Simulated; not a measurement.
**W: geometry relaxation (part 1 of 2)**

- system: W (slab, 7 atoms in the cell)
- method: DFT PBE, scalar-relativistic, plane waves, PAW, PAW set soft_1, spin-polarised

The structure derives from an entry of the Crystallography Open Database. The input holds or restrains some coordinates. Forces given for the steps count only the free coordinates. Figures and captions count atoms from 1; the log counts them from 0 in places.

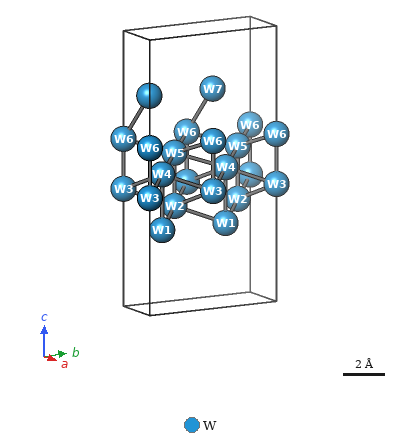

*The input geometry (ball-and-stick view of the 1 × 2 repeat of the cell, with the vacuum cut short, seen slightly off an axis; atoms are numbered from 1 in the order of the input). An atom can appear more than once, as a periodic image.*

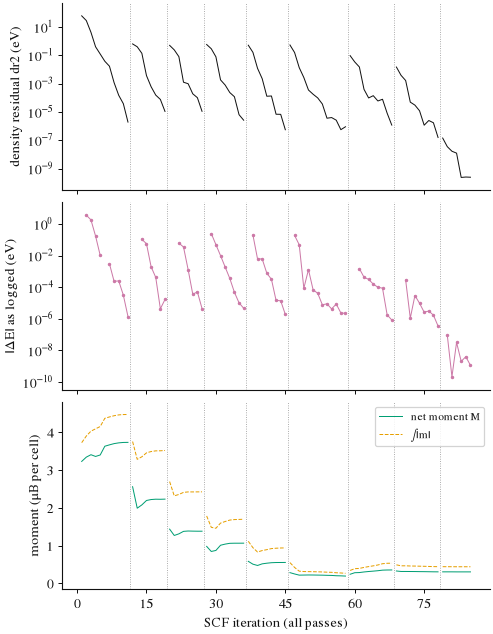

*Convergence of the self-consistent field: density residual dr2, size of the energy change and magnetic moment against the SCF iteration. The dotted lines part the SCF passes of the relaxation: geometry steps, rejected trials and re-solves on a re-selected basis.*

The 9 passes take 7 to 13 iterations each, 85 in all. The net moment goes from 3.2 to 0.3 μB per cell, with excursions between 0.2 and 3.7 on the way.

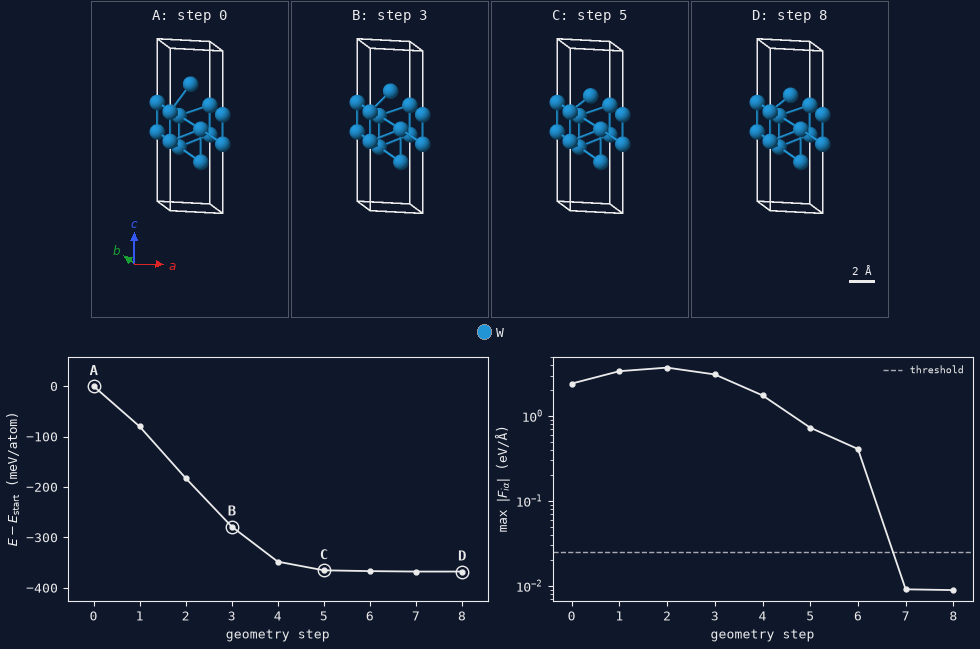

*Frames of the restrained relaxation (ball-and-stick view of the cell of the calculation, with the vacuum cut short, seen slightly off an axis) above the curves, on which the letters mark them (the first geometry is step 0 here and step 1 in the log).*

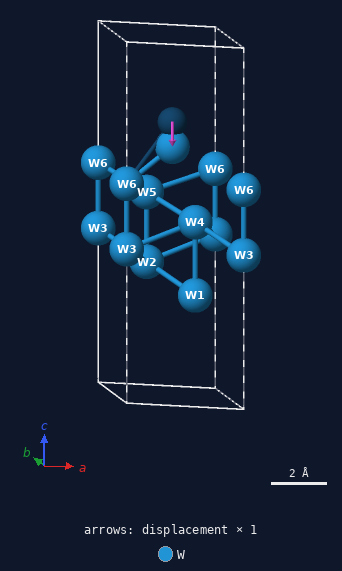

*Start (faint) and end (solid) with the displacements as pink arrows, at true length (ball-and-stick view of the cell of the calculation, with the vacuum cut short, seen slightly off an axis).*

W7 moves most: 0.93 Å. The cell stays as it was. Among the contacts that change: W6–W7 2.832 → 2.174 Å. Among the angles that change: W3–W6–W7 142.3° → 127.1°, W5–W6–W7 144.1° → 159.2°, W5–W6–W7 85.9° → 77.7°. The energy falls by 368 meV per atom in 8 geometry steps. Largest force component: 2.4 eV/Å at the start, 0.0089 eV/Å at the end. (Atoms are counted from 1 in the order of the input.)

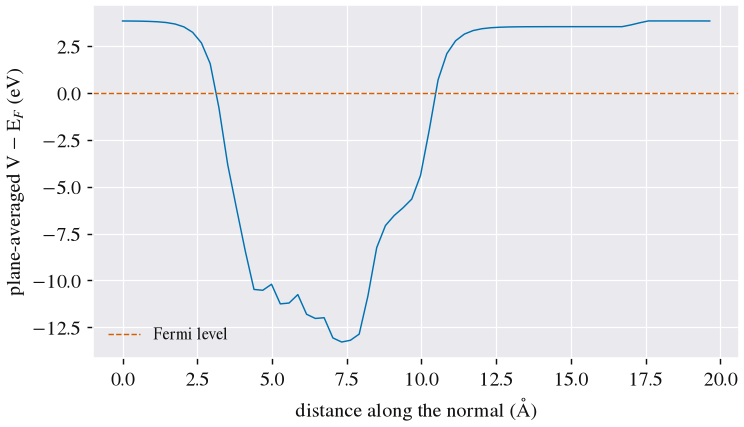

*Plane average of the electrostatic potential energy of an electron across the cell, from the Fermi level.*

The vacuum level lies 3.54 eV above the Fermi level on the upper side and 3.84 eV on the lower.

The input that produced these results follows, with the program's output.

The input:
```yaml
crystal:
  lattice:
    - [4.5024305478, 0.0, 0.0]
    - [-2.2512152739, 3.8992192331, 0.0]
    - [0.0, 0.0, 19.7918296583]
  atoms:
    - { symbol: W, position: [0.6666666667, 0.3333333333, 0.2021035988] }
    - { symbol: W, position: [0.3333333333, 0.6666666667, 0.2485396687] }
    - { symbol: W, position: [0.0, 0.0, 0.2949757387] }
    - { symbol: W, position: [0.6666666667, 0.3333333333, 0.3403694711] }
    - { symbol: W, position: [0.3333333333, 0.6666666667, 0.3804092823] }
    - { symbol: W, position: [0.0, 0.0, 0.4189521536] }
    - { symbol: W, position: [0.4444444444, 0.2222222222, 0.5321301689], spin: 4.0 }
basis:
  ecutwfc: 420
kpoints:
  mp_grid: { grid: [6, 6, 1] }
hamiltonian:
  xc: pbe
  pseudopotentials: { kind: paw, paw: { folder: soft_1 } }
scf:
  occupations: { method: gaussian, width: 0.1 }
output:
  forces: true
  eigenvalues: true
  populations: true
magnetization:
  spin_polarized: true
relax:
  adjacent_minimum: "off"
  f_tol: 0.025
  max_steps: 16
  constraints: [{ sites: [0, 1, 2, 3, 4, 5] }, { sites: [6], fix: xy }]
efield:
  axis: 3
  dipole_correction: true
  ramp_width: 0.04
```

Launch command:
```bash
dft run input.yaml --threads 2 --pin off --max-ram 6144MiB --backend cpu --events-out ev --progress --plain --runs-dir out
```

What the program printed:
```
Engine: dft, aarch64-unknown-linux-gnu
Pseudopotentials: kind: paw
Pseudopotential: W, paw, valence charge 14, recommended cutoff 420 eV (normal), [file]
Functional definition: PBE
  parameter kappa = 0.804
  parameter beta = 0.06672455060314922
  exchange = pbe_x(kappa = kappa, mu = beta*pi^2/3)
  correlation = pbe_c(beta = beta)
Crystal: 7 atoms, lattice volume = 347.465 Å³
Basis set: ecut = 420 eV, 6805 PW (Γ), exchange–correlation on 64×64×270 points (8 copies of the dense FFT grid, shifted against one another)
Bands: 62, of which v1, the nominal top of the filled ones, is band 49 counted from 1 (48 counted from 0)
Symmetry: 2 space group operations
k-points: 13 of 36 (time reversal used)
Non-local potential: W, projectors of the file, l = 0: 3, l = 1: 2, l = 2: 2, l = 3: 1
PAW form: soft (Blöchl's): semilocal exchange-correlation on the pseudo side does not see the compensation charge
PAW one-centre angular grid: W, 590 points (default); XC on 64 Gauss nodes
Initial density: superposition of atomic densities (neutral atoms: chi_scale 0, normalization atom)
Starting moments: Σ|m| = 4 μB on 1 of 7 sites
Initial wavefunctions: pseudopotential atomic-orbital guess
Functional: x = pbe(κ = 0.804, μ = 0.2195149727645171), c = pbe(β = 0.06672455060314922)
SCF iter   1: F=—  HF=-72692.975388 eV  |F-HF|=—  |Δ(HF+E_count)|=         —  Δρ=2.55e-2 (↑2.55e-2 ↓2.07e-2)  dr2=6.12e1  dr2_m=1.69e-1  M=3.230 μB ∫|m|=3.727 μB  β_m=1.00  ethr=3.10e-3  p=-0.000 e·Å  D=-1.67e-7 V/Å  ΔV_dip=0.00 eV  dr2_dipole=2.91e0  V_vac-E_F(+/−)=6.63/6.63 eV  ⟨swp⟩=9.5  Hψ=7813  notcnv=0
Mixer restart at iter 1: flushing history
efield: sawtooth ramp at fractional position 0.8471 (placed from the atoms, in the widest stretch of the axis that holds none; the zero of the levels goes with the place), width 0.0400; the density the first Hamiltonian is built on has a dipole p = -0.000 e·Å; the dipole correction subtracts the counter field D = -1.67e-7 V/Å, which shifts the + side's vacuum level by +0.00 eV against the − side's; the planar-averaged density in the ramp window peaks in size at 5.8e-7 e/Å³
preconditioner: auto → LDOS  [metal: Δε(μ)=0.003 eV  Ē_g=4.815 eV  σ=0.100 eV  W_gap=0.02  n_scr=66 (ndim 8)  ℏωp=12.9 eV  f_vac=0.503  D(μ)=9.67/eV (n_scr^D=68)]
spin=Collinear: LDOS preconditioning applied to the charge; magnetization (m = ρ↑ − ρ↓) channel mixes plain (no charge-response kernel on spin).
SCF iter   2: F=—  HF=-72689.414615 eV  |F-HF|=—  |Δ(HF+E_count)|=    3.56e0  Δρ=1.44e-2 (↑1.42e-2 ↓1.44e-2)  dr2=2.84e1  dr2_m=3.21e-3  M=3.344 μB ∫|m|=3.903 μB  β_m=0.47  ethr=3.10e-3  p=-0.073 e·Å  D=-3.78e-2 V/Å  ΔV_dip=0.75 eV  dr2_dipole=4.58e0  V_vac-E_F(+/−)=5.95/5.20 eV  ⟨swp⟩=3.1  Hψ=2724  notcnv=0  defer=141
density mixer auto → msr1: a metal under ldos (density of states about μ 1.78 of a free-electron gas's, 66 screened modes)
SCF iter   3: F=—  HF=-72687.614330 eV  |F-HF|=—  |Δ(HF+E_count)|=    1.80e0  Δρ=9.18e-3 (↑5.82e-3 ↓9.18e-3)  dr2=4.22e0  dr2_m=1.02e-1  M=3.408 μB ∫|m|=4.032 μB  β_m=0.63  ethr=3.10e-3  p=-0.105 e·Å  D=-5.46e-2 V/Å  ΔV_dip=1.08 eV  dr2_dipole=2.82e0  V_vac-E_F(+/−)=4.62/3.54 eV  ⟨swp⟩=4.3  Hψ=3340  notcnv=0  defer=143
SCF iter   4: F=—  HF=-72687.784332 eV  |F-HF|=—  |Δ(HF+E_count)|=   1.70e-1  Δρ=3.20e-3 (↑3.20e-3 ↓3.05e-3)  dr2=3.98e-1  dr2_m=1.19e-2  M=3.362 μB ∫|m|=4.094 μB  β_m=0.57  ethr=3.10e-3  p=-0.006 e·Å  D=-2.99e-3 V/Å  ΔV_dip=0.06 eV  dr2_dipole=1.13e-1  V_vac-E_F(+/−)=4.17/4.11 eV  ⟨swp⟩=3.0  Hψ=2114  notcnv=0  defer=113
SCF iter   5: F=—  HF=-72687.774110 eV  |F-HF|=—  |Δ(HF+E_count)|=   1.02e-2  Δρ=2.28e-3 (↑2.28e-3 ↓1.47e-3)  dr2=1.23e-1  dr2_m=7.92e-3  M=3.401 μB ∫|m|=4.155 μB  β_m=0.78  ethr=4.06e-4  p=-0.013 e·Å  D=-6.88e-3 V/Å  ΔV_dip=0.14 eV  dr2_dipole=6.11e-2  V_vac-E_F(+/−)=4.07/3.93 eV  ⟨swp⟩=2.0  Hψ=1849  notcnv=0  defer=116
SCF iter   6: F=—  HF=-72687.808163 eV  |F-HF|=—  |Δ(HF+E_count)|=         —  Δρ=1.80e-3 (↑1.80e-3 ↓1.31e-3)  dr2=3.78e-2  dr2_m=6.22e-3  M=3.633 μB ∫|m|=4.373 μB  β_m=0.78  ethr=1.26e-4  p=-0.030 e·Å  D=-1.56e-2 V/Å  ΔV_dip=0.31 eV  dr2_dipole=7.76e-3  V_vac-E_F(+/−)=4.02/3.71 eV  ⟨swp⟩=2.3  Hψ=2069  notcnv=0  defer=116
SCF iter   7: F=—  HF=-72687.811176 eV  |F-HF|=—  |Δ(HF+E_count)|=   3.01e-3  Δρ=4.60e-4 (↑4.60e-4 ↓4.60e-4)  dr2=1.69e-2  dr2_m=3.00e-4  M=3.669 μB ∫|m|=4.409 μB  β_m=0.78  ethr=3.85e-5  p=-0.026 e·Å  D=-1.36e-2 V/Å  ΔV_dip=0.27 eV  dr2_dipole=1.11e-2  V_vac-E_F(+/−)=4.01/3.74 eV  ⟨swp⟩=2.2  Hψ=2443  notcnv=0  defer=116
SCF iter   8: F=—  HF=-72687.811410 eV  |F-HF|=—  |Δ(HF+E_count)|=   2.34e-4  Δρ=2.74e-4 (↑2.56e-4 ↓2.74e-4)  dr2=1.17e-3  dr2_m=1.67e-4  M=3.702 μB ∫|m|=4.441 μB  β_m=0.82  ethr=1.73e-5  p=-0.020 e·Å  D=-1.07e-2 V/Å  ΔV_dip=0.21 eV  dr2_dipole=3.51e-4  V_vac-E_F(+/−)=3.99/3.78 eV  ⟨swp⟩=1.5  Hψ=1731  notcnv=0  defer=116
SCF iter   9: F=—  HF=-72687.811660 eV  |F-HF|=—  |Δ(HF+E_count)|=   2.50e-4  Δρ=1.06e-4 (↑1.06e-4 ↓9.48e-5)  dr2=1.49e-4  dr2_m=1.75e-5  M=3.722 μB ∫|m|=4.463 μB  β_m=0.80  ethr=1.19e-6  p=-0.019 e·Å  D=-9.92e-3 V/Å  ΔV_dip=0.20 eV  dr2_dipole=1.70e-5  V_vac-E_F(+/−)=3.97/3.78 eV  ⟨swp⟩=2.9  Hψ=2639  notcnv=0  defer=116
SCF iter  10: F=—  HF=-72687.811692 eV  |F-HF|=—  |Δ(HF+E_count)|=   3.15e-5  Δρ=5.26e-5 (↑5.26e-5 ↓4.05e-5)  dr2=3.80e-5  dr2_m=3.60e-6  M=3.733 μB ∫|m|=4.472 μB  β_m=0.76  ethr=1.52e-7  p=-0.019 e·Å  D=-1.00e-2 V/Å  ΔV_dip=0.20 eV  dr2_dipole=1.34e-8  V_vac-E_F(+/−)=3.97/3.77 eV  ⟨swp⟩=2.5  Hψ=2661  notcnv=0  defer=116
SCF iter  11: F=-72687.811693 eV  HF=-72687.811693 eV  |F-HF|=2.46e-7  |Δ(HF+E_count)|=   1.40e-6  Δρ=1.45e-5 (↑1.45e-5 ↓1.30e-5)  dr2=1.91e-6  dr2_m=3.87e-7  M=3.735 μB ∫|m|=4.474 μB  ethr=1.59e-8  p=-0.019 e·Å  D=-1.01e-2 V/Å  ΔV_dip=0.20 eV  dr2_dipole=3.39e-9  V_vac-E_F(+/−)=3.97/3.77 eV  ⟨swp⟩=14.6  Hψ=9057  notcnv=0
SCF 1 converged in 11 iterations: F = -72687.811693 eV  dr2 = 1.91e-6
  greatest PAW one-centre occupation: 0.999 electrons in one spin orbital (limit 2), on the W atom at site 1 (counted from 0), in its partial waves of l = 0
relax step   1: F+E_penalty+E_count = -72687.81169336 eV  Δ(F+E_penalty+E_count) = +0.000e0 eV  max|allowed force component| = 2.412e0 eV/Å  Δτ_max = 0.0000 Å  (11 SCF iters, dr2 threshold 1.56e-5 eV, accepted)
Initial density: handed on by an earlier stage of this run
Starting moments: Σ|m| = 4 μB on 1 of 7 sites; this step starts from the density that it was given
Initial wavefunctions: those handed on with the density
iter 1 solved again at ethr=6.19e-4 eV; its pass at ethr=3.10e-3 eV (dr2=6.07e-1 eV) is discarded
SCF iter   1: F=—  HF=-72688.201111 eV  |F-HF|=—  |Δ(HF+E_count)|=         —  Δρ=1.41e-2 (↑1.41e-2 ↓1.21e-2)  dr2=6.35e-1  dr2_m=4.94e-1  M=2.560 μB ∫|m|=3.757 μB  β_m=0.95  ethr=6.19e-4  p=-0.019 e·Å  D=-1.01e-2 V/Å  ΔV_dip=0.20 eV  dr2_dipole=1.13e-2  V_vac-E_F(+/−)=4.00/3.80 eV  ⟨swp⟩=1.5  Hψ=5000  notcnv=0  defer=129
efield: sawtooth ramp at fractional position 0.8471 (handed on by an earlier solve), width 0.0400; the density the first Hamiltonian is built on has a dipole p = -0.019 e·Å; the dipole correction subtracts the counter field D = -1.01e-2 V/Å, which shifts the + side's vacuum level by +0.20 eV against the − side's; the planar-averaged density in the ramp window peaks in size at 4.8e-6 e/Å³
preconditioner: auto → LDOS  [metal: Δε(μ)=0.015 eV  Ē_g=4.209 eV  σ=0.100 eV  W_gap=0.09  n_scr=66 (ndim 8)  ℏωp=12.9 eV  f_vac=0.519  D(μ)=9.52/eV (n_scr^D=68)]
spin=Collinear: LDOS preconditioning applied to the charge; magnetization (m = ρ↑ − ρ↓) channel mixes plain (no charge-response kernel on spin).
SCF iter   2: F=—  HF=-72688.530523 eV  |F-HF|=—  |Δ(HF+E_count)|=         —  Δρ=6.24e-3 (↑6.24e-3 ↓4.11e-3)  dr2=3.99e-1  dr2_m=5.15e-2  M=1.991 μB ∫|m|=3.286 μB  β_m=0.30  ethr=6.19e-4  p=-0.017 e·Å  D=-9.07e-3 V/Å  ΔV_dip=0.18 eV  dr2_dipole=6.27e-3  V_vac-E_F(+/−)=3.96/3.78 eV  ⟨swp⟩=3.1  Hψ=2923  notcnv=0  defer=131
Mixer restart at iter 2: flushing history
density mixer auto → msr1: a metal under ldos (density of states about μ 1.92 of a free-electron gas's, 66 screened modes)
SCF iter   3: F=—  HF=-72688.424653 eV  |F-HF|=—  |Δ(HF+E_count)|=   1.06e-1  Δρ=3.67e-3 (↑3.67e-3 ↓2.39e-3)  dr2=1.38e-1  dr2_m=1.61e-2  M=2.078 μB ∫|m|=3.353 μB  β_m=0.49  ethr=4.07e-4  p=-0.017 e·Å  D=-8.63e-3 V/Å  ΔV_dip=0.17 eV  dr2_dipole=6.45e-3  V_vac-E_F(+/−)=3.94/3.77 eV  ⟨swp⟩=1.7  Hψ=1803  notcnv=0  defer=127
SCF iter   4: F=—  HF=-72688.368960 eV  |F-HF|=—  |Δ(HF+E_count)|=   5.57e-2  Δρ=7.46e-4 (↑7.46e-4 ↓6.43e-4)  dr2=3.66e-3  dr2_m=8.79e-4  M=2.195 μB ∫|m|=3.457 μB  β_m=0.63  ethr=1.41e-4  p=-0.019 e·Å  D=-9.83e-3 V/Å  ΔV_dip=0.19 eV  dr2_dipole=1.47e-3  V_vac-E_F(+/−)=3.94/3.75 eV  ⟨swp⟩=2.1  Hψ=1998  notcnv=0  defer=125
SCF iter   5: F=—  HF=-72688.370911 eV  |F-HF|=—  |Δ(HF+E_count)|=   1.95e-3  Δρ=3.60e-4 (↑3.60e-4 ↓3.30e-4)  dr2=6.00e-4  dr2_m=3.38e-4  M=2.220 μB ∫|m|=3.492 μB  β_m=0.75  ethr=3.73e-6  p=-0.022 e·Å  D=-1.13e-2 V/Å  ΔV_dip=0.22 eV  dr2_dipole=3.12e-4  V_vac-E_F(+/−)=3.96/3.74 eV  ⟨swp⟩=2.5  Hψ=2515  notcnv=0  defer=125
SCF iter   6: F=—  HF=-72688.371325 eV  |F-HF|=—  |Δ(HF+E_count)|=   4.15e-4  Δρ=1.13e-4 (↑9.72e-5 ↓1.13e-4)  dr2=1.54e-4  dr2_m=2.95e-5  M=2.229 μB ∫|m|=3.510 μB  β_m=0.78  ethr=6.12e-7  p=-0.024 e·Å  D=-1.23e-2 V/Å  ΔV_dip=0.24 eV  dr2_dipole=4.47e-5  V_vac-E_F(+/−)=3.98/3.73 eV  ⟨swp⟩=2.2  Hψ=2580  notcnv=0  defer=125
SCF iter   7: F=-72688.371216 eV  HF=-72688.371321 eV  |F-HF|=1.05e-4  |Δ(HF+E_count)|=   4.30e-6  Δρ=4.77e-5 (↑4.13e-5 ↓4.77e-5)  dr2=7.60e-5  dr2_m=4.93e-6  M=2.227 μB ∫|m|=3.512 μB  β_m=0.89  ethr=1.02e-7  p=-0.024 e·Å  D=-1.24e-2 V/Å  ΔV_dip=0.25 eV  dr2_dipole=4.17e-5  V_vac-E_F(+/−)=3.98/3.73 eV  ⟨swp⟩=12.5  Hψ=8030  notcnv=0
SCF iter   8: F=-72688.371331 eV  HF=-72688.371338 eV  |F-HF|=7.38e-6  |Δ(HF+E_count)|=   1.67e-5  Δρ=2.97e-5 (↑2.97e-5 ↓2.51e-5)  dr2=1.08e-5  dr2_m=1.28e-6  M=2.231 μB ∫|m|=3.520 μB  ethr=7.75e-8  p=-0.024 e·Å  D=-1.24e-2 V/Å  ΔV_dip=0.24 eV  dr2_dipole=3.57e-7  V_vac-E_F(+/−)=3.98/3.73 eV  ⟨swp⟩=4.4  Hψ=5891  notcnv=0
SCF 2 converged in 8 iterations: F = -72688.371331 eV  dr2 = 1.08e-5
relax step   2: F+E_penalty+E_count = -72688.37133051 eV  Δ(F+E_penalty+E_count) = -5.596e-1 eV  max|allowed force component| = 3.374e0 eV/Å  Δτ_max = 0.1950 Å  (8 SCF iters, dr2 threshold 1.00e-4 eV, accepted)
[... from here on the SCF iterations and repeated set-up lines of each step are left out, up to the last step ...]
SCF 3 converged in 8 iterations: F = -72689.088027 eV  dr2 = 1.10e-5
relax step   3: F+E_penalty+E_count = -72689.08802744 eV  Δ(F+E_penalty+E_count) = -7.167e-1 eV  max|allowed force component| = 3.717e0 eV/Å  Δτ_max = 0.1950 Å  (8 SCF iters, dr2 threshold 1.00e-4 eV, accepted)
SCF 4 converged in 9 iterations: F = -72689.760958 eV  dr2 = 2.59e-6
relax step   4: F+E_penalty+E_count = -72689.76095817 eV  Δ(F+E_penalty+E_count) = -6.729e-1 eV  max|allowed force component| = 3.089e0 eV/Å  Δτ_max = 0.1950 Å  (9 SCF iters, dr2 threshold 1.00e-4 eV, accepted)
SCF 5 converged in 9 iterations: F = -72690.247679 eV  dr2 = 5.49e-7
relax step   5: F+E_penalty+E_count = -72690.24767864 eV  Δ(F+E_penalty+E_count) = -4.867e-1 eV  max|allowed force component| = 1.752e0 eV/Å  Δτ_max = 0.1950 Å  (9 SCF iters, dr2 threshold 1.00e-4 eV, accepted)
SCF 6 converged in 13 iterations: F = -72690.367885 eV  dr2 = 8.91e-7
relax step   6: F+E_penalty+E_count = -72690.36788515 eV  Δ(F+E_penalty+E_count) = -1.202e-1 eV  max|allowed force component| = 7.298e-1 eV/Å  Δτ_max = 0.1950 Å  (13 SCF iters, dr2 threshold 1.00e-4 eV, accepted)
SCF 7 converged in 10 iterations: F = -72690.379063 eV  dr2 = 1.17e-6
relax step   7: F+E_penalty+E_count = -72690.37906313 eV  Δ(F+E_penalty+E_count) = -1.118e-2 eV  max|allowed force component| = 4.095e-1 eV/Å  Δτ_max = 0.0775 Å  (10 SCF iters, dr2 threshold 9.25e-5 eV, accepted)
SCF 8 converged in 10 iterations: F = -72690.385141 eV  dr2 = 1.56e-7
```

The PBE relaxation behind this (7 atoms in its input) took 7.2 min of wall time on 2 threads of Arm Neoverse V1, with a peak memory of 0.87 GiB. The host was shared with other jobs. The program was a development build.
